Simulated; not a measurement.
# Molecular dynamics, with input and output: BSiNH$_{4}$OF$_{2}$ (part 1 of 2)

BSiNH$_{4}$OF$_{2}$, SMILES NB(O)[SiH](F)F, computed with RKS revPBE/def2-SVP.

The geometry comes from this level: PBE0-D4/def2-TZVP. Figures and captions count atoms from 1; the log counts them from 0 in places.

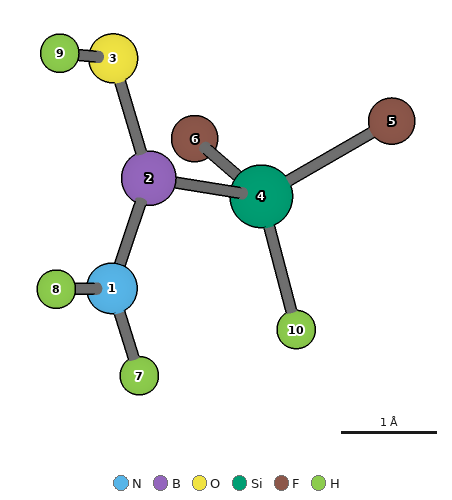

The input geometry (ball-and-stick view, seen at a tilt; atoms are numbered from 1 in the order of the input). Bond lengths as drawn: B–N 1.40 Å, B–O 1.37 Å, B–Si 2.02 Å, F–Si 1.60 Å, H–N 1.00 to 1.01 Å, H–O 0.96 Å and H–Si 1.49 Å.

### The input
```yaml
crystal:
  periodic: [false, false, false]
  atoms:
    - {symbol: N, position_ang: [0.642103, -1.239952, 0.716962]}
    - {symbol: B, position_ang: [0.467027, 0.087374, 0.297529]}
    - {symbol: O, position_ang: [1.301481, 1.111282, 0.646239]}
    - {symbol: Si, position_ang: [-1.109589, 0.528048, -0.894377]}
    - {symbol: F, position_ang: [-0.628740, 1.149134, -2.283538]}
    - {symbol: F, position_ang: [-2.060801, 1.615621, -0.216838]}
    - {symbol: H, position_ang: [0.014566, -1.977441, 0.448092]}
    - {symbol: H, position_ang: [1.393622, -1.557569, 1.308781]}
    - {symbol: H, position_ang: [2.039139, 0.866641, 1.212289]}
    - {symbol: H, position_ang: [-1.975707, -0.634339, -1.232239]}
basis:
  gaussian: {orbitals: def2-SVP}
hamiltonian: {xc: {name: revPBE}}
md: {timestep: 2 fs, n_steps: 30, ensemble: nvt_nose_hoover, temperature: 500, initial_velocities: maxwell_boltzmann, seed: 683}
```

Run on 4 threads of Intel Xeon, 15 GiB of memory available, shared host.

Launch command:
```bash
dft run in.yaml --threads 4 --pin off --events-out ev --progress --plain --max-ram 10444MiB
```

### Output
```
Functional definition: revPBE
  name "revPBE"
  cite "Zhang & Yang, Phys. Rev. Lett. 80, 890 (1998) doi:10.1103/PhysRevLett.80.890"
  cite "Perdew, Burke & Ernzerhof, Phys. Rev. Lett. 77, 3865 (1996) doi:10.1103/PhysRevLett.77.3865"
  parameter kappa = 1.245
  parameter beta = 0.06672455060314922
  exchange = pbe_x(kappa = kappa, mu = beta*pi^2/3)
  correlation = pbe_c(beta = beta)
1193 factors; their error is unknown
mean field evaluation 1: about -17569.0217 eV, gradient 8.0e1 eV
mean field evaluation 2: about -17544.3072 eV, gradient 1.4e2 eV
mean field evaluation 4: about -17580.3247 eV, gradient 6.8e0 eV
mean field evaluation 8: about -17580.4354 eV, gradient 2.1e-1 eV
mean field evaluation 16: about -17580.3627 eV, gradient 4.3e-4 eV
mean field -17580.36269128 eV, -646.0664125066 hartree, gradient 3.7e-5 eV, S^2 0.000000; 0 other end points of the search recorded, 0 dependent functions left out
the calculation of the forces begins
reference -17580.36273762 eV, -646.0664142098 hartree; 28, 28 occupied and 80, 80 virtual orbitals, 1193 factors
md step     0: t =     0.00 fs  T =   500.0 K  F+E_penalty+E_count = -17580.36269128 eV  E_kin = 0.517040 eV  conserved = -17579.84565128 eV  (28 SCF iters)
these checks for a lower state are left out or cut short: starts, cluster_reference, orbital_swaps, neighbouring_geometries, increment
1193 factors; their error is unknown
mean field -17580.34711875 eV, -646.0658402269 hartree, gradient 2.1e-5 eV, S^2 0.000000; 0 other end points of the search recorded, 0 dependent functions left out
the calculation of the forces begins
reference -17580.34716495 eV, -646.0658419246 hartree; 28, 28 occupied and 80, 80 virtual orbitals, 1193 factors
md step     1: t =     2.00 fs  T =   491.6 K  F+E_penalty+E_count = -17580.34711875 eV  E_kin = 0.508322 eV  conserved = -17579.83879774 eV  (30 SCF iters)
[... from here on the SCF iterations and repeated set-up lines of each step are left out, up to the last step ...]
md step     2: t =     4.00 fs  T =   438.4 K  F+E_penalty+E_count = -17580.28868652 eV  E_kin = 0.453344 eV  conserved = -17579.83535452 eV  (30 SCF iters)
md step     3: t =     6.00 fs  T =   394.7 K  F+E_penalty+E_count = -17580.24077288 eV  E_kin = 0.408199 eV  conserved = -17579.83263676 eV  (29 SCF iters)
md step     4: t =     8.00 fs  T =   390.4 K  F+E_penalty+E_count = -17580.24222331 eV  E_kin = 0.403697 eV  conserved = -17579.83870401 eV  (30 SCF iters)
md step     5: t =    10.00 fs  T =   390.9 K  F+E_penalty+E_count = -17580.23524418 eV  E_kin = 0.404223 eV  conserved = -17579.83138291 eV  (30 SCF iters)
md step     6: t =    12.00 fs  T =   399.9 K  F+E_penalty+E_count = -17580.25421642 eV  E_kin = 0.413546 eV  conserved = -17579.84129071 eV  (30 SCF iters)
md step     7: t =    14.00 fs  T =   355.8 K  F+E_penalty+E_count = -17580.20177291 eV  E_kin = 0.367919 eV  conserved = -17579.83478675 eV  (30 SCF iters)
md step     8: t =    16.00 fs  T =   296.3 K  F+E_penalty+E_count = -17580.14462378 eV  E_kin = 0.306352 eV  conserved = -17579.83955236 eV  (30 SCF iters)
md step     9: t =    18.00 fs  T =   226.4 K  F+E_penalty+E_count = -17580.05755139 eV  E_kin = 0.234108 eV  conserved = -17579.82509134 eV  (30 SCF iters)
md step    10: t =    20.00 fs  T =   239.7 K  F+E_penalty+E_count = -17580.08263802 eV  E_kin = 0.247918 eV  conserved = -17579.83680198 eV  (30 SCF iters)
md step    11: t =    22.00 fs  T =   289.2 K  F+E_penalty+E_count = -17580.12718635 eV  E_kin = 0.299011 eV  conserved = -17579.83086598 eV  (31 SCF iters)
md step    12: t =    24.00 fs  T =   366.7 K  F+E_penalty+E_count = -17580.21943394 eV  E_kin = 0.379219 eV  conserved = -17579.84377591 eV  (30 SCF iters)
md step    13: t =    26.00 fs  T =   372.8 K  F+E_penalty+E_count = -17580.21679786 eV  E_kin = 0.385498 eV  conserved = -17579.83593104 eV  (30 SCF iters)
md step    14: t =    28.00 fs  T =   338.4 K  F+E_penalty+E_count = -17580.18471741 eV  E_kin = 0.349961 eV  conserved = -17579.84049853 eV  (30 SCF iters)
md step    15: t =    30.00 fs  T =   278.4 K  F+E_penalty+E_count = -17580.10933813 eV  E_kin = 0.287891 eV  conserved = -17579.82824147 eV  (30 SCF iters)
md step    16: t =    32.00 fs  T =   286.3 K  F+E_penalty+E_count = -17580.12201888 eV  E_kin = 0.296089 eV  conserved = -17579.83379496 eV  (30 SCF iters)
md step    17: t =    34.00 fs  T =   341.0 K  F+E_penalty+E_count = -17580.17913536 eV  E_kin = 0.352610 eV  conserved = -17579.83569821 eV  (30 SCF iters)
md step    18: t =    36.00 fs  T =   387.0 K  F+E_penalty+E_count = -17580.22739807 eV  E_kin = 0.400166 eV  conserved = -17579.83802778 eV  (29 SCF iters)
md step    19: t =    38.00 fs  T =   378.7 K  F+E_penalty+E_count = -17580.21618900 eV  E_kin = 0.391574 eV  conserved = -17579.83720389 eV  (29 SCF iters)
md step    20: t =    40.00 fs  T =   328.7 K  F+E_penalty+E_count = -17580.15949032 eV  E_kin = 0.339947 eV  conserved = -17579.83387314 eV  (29 SCF iters)
md step    21: t =    42.00 fs  T =   290.4 K  F+E_penalty+E_count = -17580.11709550 eV  E_kin = 0.300320 eV  conserved = -17579.83272822 eV  (30 SCF iters)
md step    22: t =    44.00 fs  T =   273.8 K  F+E_penalty+E_count = -17580.09203582 eV  E_kin = 0.283172 eV  conserved = -17579.82640538 eV  (30 SCF iters)
md step    23: t =    46.00 fs  T =   320.1 K  F+E_penalty+E_count = -17580.14634276 eV  E_kin = 0.331039 eV  conserved = -17579.83464153 eV  (29 SCF iters)
md step    24: t =    48.00 fs  T =   387.4 K  F+E_penalty+E_count = -17580.21399842 eV  E_kin = 0.400634 eV  conserved = -17579.83496475 eV  (30 SCF iters)
md step    25: t =    50.00 fs  T =   438.5 K  F+E_penalty+E_count = -17580.26753261 eV  E_kin = 0.453448 eV  conserved = -17579.83842578 eV  (30 SCF iters)
md step    26: t =    52.00 fs  T =   407.4 K  F+E_penalty+E_count = -17580.23278427 eV  E_kin = 0.421277 eV  conserved = -17579.83872872 eV  (30 SCF iters)
md step    27: t =    54.00 fs  T =   323.2 K  F+E_penalty+E_count = -17580.13867357 eV  E_kin = 0.334173 eV  conserved = -17579.83429156 eV  (30 SCF iters)
md step    28: t =    56.00 fs  T =   267.5 K  F+E_penalty+E_count = -17580.07462665 eV  E_kin = 0.276574 eV  conserved = -17579.83002460 eV  (30 SCF iters)
md step    29: t =    58.00 fs  T =   273.5 K  F+E_penalty+E_count = -17580.07748290 eV  E_kin = 0.282805 eV  conserved = -17579.82877028 eV  (30 SCF iters)
these checks for a lower state are left out or cut short: starts, cluster_reference, orbital_swaps, neighbouring_geometries, increment
1193 factors; their error is unknown
mean field -17580.13465539 eV, -646.0580323423 hartree, gradient 1.8e-5 eV, S^2 0.000000; 0 other end points of the search recorded, 0 dependent functions left out
the calculation of the forces begins
reference -17580.13470033 eV, -646.0580339939 hartree; 28, 28 occupied and 80, 80 virtual orbitals, 1193 factors
1193 factors; their error is unknown
mean field evaluation 256: about -17580.2075 eV, gradient 3.5e-1 eV
mean field -17580.13465539 eV, -646.0580323423 hartree, gradient 1.8e-5 eV, S^2 0.000000; 1 other end points of the search recorded, 0 dependent functions left out
the calculation of the forces begins
reference -17580.13470033 eV, -646.0580339939 hartree; 28, 28 occupied and 80, 80 virtual orbitals, 1193 factors
md step    30: t =    60.00 fs  T =   318.3 K  F+E_penalty+E_count = -17580.13465539 eV  E_kin = 0.329112 eV  conserved = -17579.84208841 eV  (31 SCF iters)
```

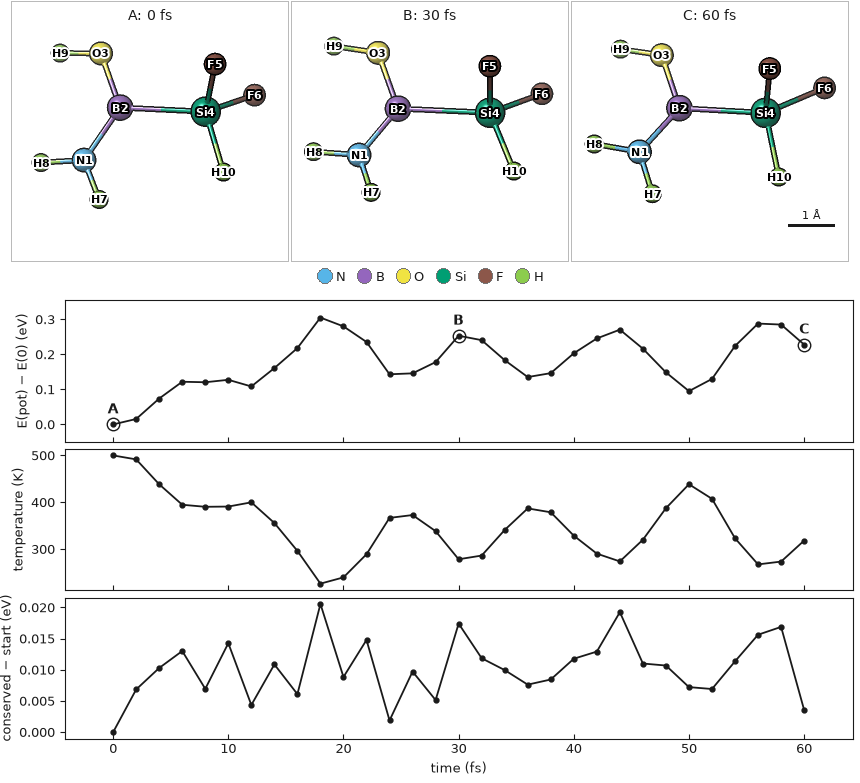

Frames of the molecular dynamics (ball-and-stick, seen at a tilt) above the curves, on which the letters mark them. The trajectory kept here has 31 frames over 60 fs. The temperature starts at 500 K, ranges from 226 to 500 K and averages 331 K over the second half. The potential energy ends 0.228 eV above its first value. The conserved quantity stays within 0.021 eV. After an unweighted best fit of the last frame on the first, the root-mean-square displacement is 0.29 Å.

```
Total energy: -17580.13470033 eV, -646.0580339939 hartree
Atom 0 at     0.832564    -1.278060     0.373544 Å, force     0.727054     0.320120     0.406314 eV/Å
Atom 1 at     0.444876     0.060116     0.345034 Å, force     0.769385     1.663340     0.520684 eV/Å
Atom 2 at     1.225914     1.121548     0.805557 Å, force    -0.632994     0.073871    -0.253551 eV/Å
Atom 3 at    -1.154233     0.539753    -0.724126 Å, force    -0.647034     1.396231    -1.817611 eV/Å
Atom 4 at    -0.541342     0.928752    -2.281661 Å, force    -0.668106    -0.417702     1.527011 eV/Å
Atom 5 at    -2.172754     1.850033    -0.364711 Å, force     0.987989    -1.208546    -0.083374 eV/Å
Atom 6 at     0.193162    -2.037263     0.260693 Å, force    -0.371266    -0.889697    -0.231029 eV/Å
Atom 7 at     1.758256    -1.488467     0.747442 Å, force    -0.007545    -0.508579     0.073400 eV/Å
Atom 8 at     2.025439     0.972969     1.332128 Å, force     0.194973    -0.414092     0.009857 eV/Å
Atom 9 at    -2.008230    -0.681605    -0.861278 Å, force    -0.352456    -0.014945    -0.151701 eV/Å
Dipole moment:     0.616287    -0.785934     0.633638 e Å
```

### Trajectory as extended XYZ (Å, eV, eV/Å), 31 frames, from step=0 to step=30
```
10
Properties=species:S:1:pos:R:3:forces:R:3 step=0 time_fs=0.0 energy=-17580.36269 temperature=500.0
N     0.6421   -1.2400    0.7170   -0.0294   0.0158  -0.0244
B     0.4670    0.0874    0.2975   -0.2763   0.0976  -0.2122
O     1.3015    1.1113    0.6462   -0.1490   0.7890  -0.2814
Si   -1.1096    0.5280   -0.8944    0.5697  -1.5009   0.7333
F    -0.6287    1.1491   -2.2835    0.5561   0.6951  -1.5776
F    -2.0608    1.6156   -0.2168   -1.0790   1.2278   0.7817
H     0.0146   -1.9774    0.4481   -0.4044  -0.5305  -0.1615
H     1.3936   -1.5576    1.3088    0.5082  -0.2430   0.4070
H     2.0391    0.8666    1.2123    0.5182  -0.2207   0.4089
H    -1.9757   -0.6343   -1.2322   -0.2142  -0.3302  -0.0738
10
Properties=species:S:1:pos:R:3:forces:R:3 step=1 time_fs=2.0 energy=-17580.34712 temperature=491.6
N     0.6523   -1.2351    0.7113    0.9271  -1.0156   0.8455
B     0.4551    0.0660    0.2922    0.6468   2.0691   0.0374
O     1.3142    1.1220    0.6593   -1.0055  -0.2753  -0.6157
Si   -1.1186    0.5253   -0.8967    0.4389  -0.8907   1.0774
F    -0.6181    1.1395   -2.2848    0.4656   0.6296  -1.4608
F    -2.0744    1.6321   -0.2135   -0.6462   0.7163   0.4326
H     0.0490   -1.9643    0.3873   -0.5035  -0.8387  -0.1649
H     1.4220   -1.5781    1.3155   -0.4251   0.2126  -0.3524
H     2.0562    0.8217    1.1941    0.4958  -0.1729   0.3791
H    -1.9637   -0.6446   -1.2080   -0.3939  -0.4343  -0.1781
10
Properties=species:S:1:pos:R:3:forces:R:3 step=2 time_fs=4.0 energy=-17580.28869 temperature=438.4
N     0.6650   -1.2331    0.7081   -0.0061  -2.6418   0.3210
B     0.4454    0.0520    0.2871    1.2291   3.2000   0.2623
O     1.3245    1.1321    0.6709   -0.4126  -1.4325  -0.0689
Si   -1.1269    0.5214   -0.8975    0.1051  -0.4783   1.1500
F    -0.6065    1.1312   -2.2890    0.3075   0.4896  -1.1812
F    -2.0894    1.6501   -0.2093   -0.2079   0.1766   0.0763
H     0.0642   -1.9833    0.3202    0.4432   0.2201   0.4573
H     1.4341   -1.5906    1.3087   -0.4963   0.2826  -0.4285
H     2.0923    0.7702    1.1905   -0.6481   0.3901  -0.4090
H    -1.9667   -0.6714   -1.1906   -0.3139  -0.2065  -0.1793
10
Properties=species:S:1:pos:R:3:forces:R:3 step=3 time_fs=6.0 energy=-17580.24077 temperature=394.7
N     0.6777   -1.2384    0.7057   -1.1660  -2.2908  -0.7370
B     0.4401    0.0494    0.2828    1.5632   3.2586   0.5522
O     1.3337    1.1388    0.6823   -0.6354  -1.8794  -0.1898
Si   -1.1352    0.5168   -0.8967   -0.2816  -0.2087   1.0084
F    -0.5943    1.1238   -2.2956    0.1052   0.3042  -0.7896
F    -2.1048    1.6684   -0.2049    0.1831  -0.3190  -0.2402
H     0.0964   -1.9938    0.2706    0.6382   0.4934   0.6929
H     1.4272   -1.5922    1.2855    0.3752  -0.0903   0.2339
H     2.1036    0.7337    1.1712   -0.6964   0.5347  -0.4097
H    -1.9818   -0.7062   -1.1801   -0.0853   0.1972  -0.1211
10
Properties=species:S:1:pos:R:3:forces:R:3 step=4 time_fs=8.0 energy=-17580.24222 temperature=390.4
N     0.6872   -1.2499    0.7012   -0.8987  -0.4517  -0.7460
B     0.4404    0.0585    0.2806    1.7057   2.5172   0.8632
O     1.3415    1.1409    0.6933   -1.8682  -1.4351  -0.9515
Si   -1.1438    0.5119   -0.8946   -0.5235   0.1046   0.7640
F    -0.5819    1.1171   -2.3038   -0.1149   0.1032  -0.3454
F    -2.1198    1.6861   -0.2010    0.5011  -0.7322  -0.4934
H     0.1530   -1.9855    0.2475   -0.1135  -0.4205   0.1606
H     1.4347   -1.5973    1.2713    0.7248  -0.2017   0.4889
H     2.0882    0.7176    1.1362    0.4792   0.0032   0.3243
H    -2.0001   -0.7334   -1.1742    0.1080   0.5129  -0.0646
10
Properties=species:S:1:pos:R:3:forces:R:3 step=5 time_fs=10.0 energy=-17580.23524 temperature=390.9
N     0.6942   -1.2627    0.6947    0.4564   0.8153   0.2044
B     0.4468    0.0765    0.2814    1.5856   1.3482   1.0319
O     1.3447    1.1395    0.7019   -2.0733  -1.1287  -1.0793
Si   -1.1531    0.5072   -0.8914   -0.5039   0.5625   0.5258
F    -0.5697    1.1106   -2.3127   -0.3328  -0.0879   0.0926
F    -2.1338    1.7023   -0.1982    0.7338  -1.0473  -0.6805
H     0.2053   -1.9932    0.2306   -0.6756  -1.1383  -0.3616
H     1.4699   -1.6101    1.2758   -0.1748   0.2294  -0.2013
H     2.0911    0.7016    1.1136    0.8197  -0.1469   0.5092
H    -2.0143   -0.7410   -1.1708    0.1651   0.5936  -0.0412
10
Properties=species:S:1:pos:R:3:forces:R:3 step=6 time_fs=12.0 energy=-17580.25422 temperature=399.9
N     0.7025   -1.2733    0.6888    0.1316   0.2913  -0.2938
B     0.4589    0.0994    0.2859    1.1184  -0.0183   0.9373
O     1.3430    1.1355    0.7080   -0.4919  -1.3947  -0.2757
Si   -1.1631    0.5032   -0.8874   -0.1999   1.1675   0.3664
F    -0.5581    1.1039   -2.3214   -0.5317  -0.2503   0.4800
F    -2.1463    1.7163   -0.1967    0.8817  -1.2617  -0.8062
H     0.2317   -2.0446    0.1998    0.0343   0.1219   0.2982
H     1.4984   -1.6141    1.2726   -0.5861   0.3780  -0.5075
H     2.1255    0.6799    1.1105   -0.4155   0.5564  -0.1372
H    -2.0222   -0.7258   -1.1690    0.0590   0.4097  -0.0614
10
Properties=species:S:1:pos:R:3:forces:R:3 step=7 time_fs=14.0 energy=-17580.20177 temperature=355.8
N     0.7111   -1.2831    0.6821   -0.7060   0.3560  -1.1195
B     0.4750    0.1222    0.2938    0.2846  -1.4100   0.5729
O     1.3401    1.1280    0.7134    0.3809  -0.8782   0.1137
Si   -1.1734    0.5008   -0.8830    0.3062   1.8229   0.2887
F    -0.5477    1.0966   -2.3292   -0.6958  -0.3710   0.7950
F    -2.1570    1.7278   -0.1968    0.9580  -1.3783  -0.8738
H     0.2594   -2.0913    0.1804    0.3891   1.0116   0.6847
H     1.5045   -1.6037    1.2499   -0.0367   0.1154  -0.0973
H     2.1439    0.6796    1.1021   -0.7102   0.6952  -0.2476
H    -2.0278   -0.6950   -1.1695   -0.1702   0.0364  -0.1168
10
Properties=species:S:1:pos:R:3:forces:R:3 step=8 time_fs=16.0 energy=-17580.14462 temperature=296.3
N     0.7178   -1.2919    0.6722   -0.7351   1.6197  -1.0257
B     0.4920    0.1400    0.3037   -0.7562  -2.6487   0.0434
O     1.3380    1.1185    0.7191    0.0033   0.4686  -0.0704
Si   -1.1833    0.5009   -0.8782    0.8047   2.2919   0.2306
F    -0.5386    1.0887   -2.3353   -0.8165  -0.4441   1.0328
F    -2.1658    1.7366   -0.1987    0.9773  -1.4016  -0.8882
H     0.3021   -2.0992    0.1872   -0.0946   0.4475   0.1718
H     1.5092   -1.5888    1.2235    0.6049  -0.1368   0.3755
H     2.1352    0.7059    1.0843    0.3839   0.1041   0.2926
H    -2.0400   -0.6627   -1.1745   -0.3716  -0.3007  -0.1623
10
Properties=species:S:1:pos:R:3:forces:R:3 step=9 time_fs=18.0 energy=-17580.05755 temperature=226.4
N     0.7225   -1.2962    0.6596    0.6255   2.8656   0.2502
B     0.5064    0.1484    0.3137   -1.6148  -3.4733  -0.4429
O     1.3360    1.1100    0.7246   -0.0021   1.4426  -0.0403
Si   -1.1921    0.5042   -0.8730    1.0410   2.2988   0.0988
F    -0.5313    1.0798   -2.3394   -0.8934  -0.4708   1.1997
F    -2.1726    1.7424   -0.2025    0.9521  -1.3380  -0.8556
H     0.3411   -2.0901    0.2006   -0.8314  -0.8234  -0.6785
H     1.5371   -1.5791    1.2115    0.1081   0.0328   0.0478
H     2.1411    0.7362    1.0777    0.9567  -0.2072   0.5500
H    -2.0664   -0.6420   -1.1857   -0.3417  -0.3271  -0.1292
```

The run behind this (10 atoms in its input) took 19 s on 4 threads of Intel Xeon 6975P-C. The machine was shared with other jobs. The program was a development build.
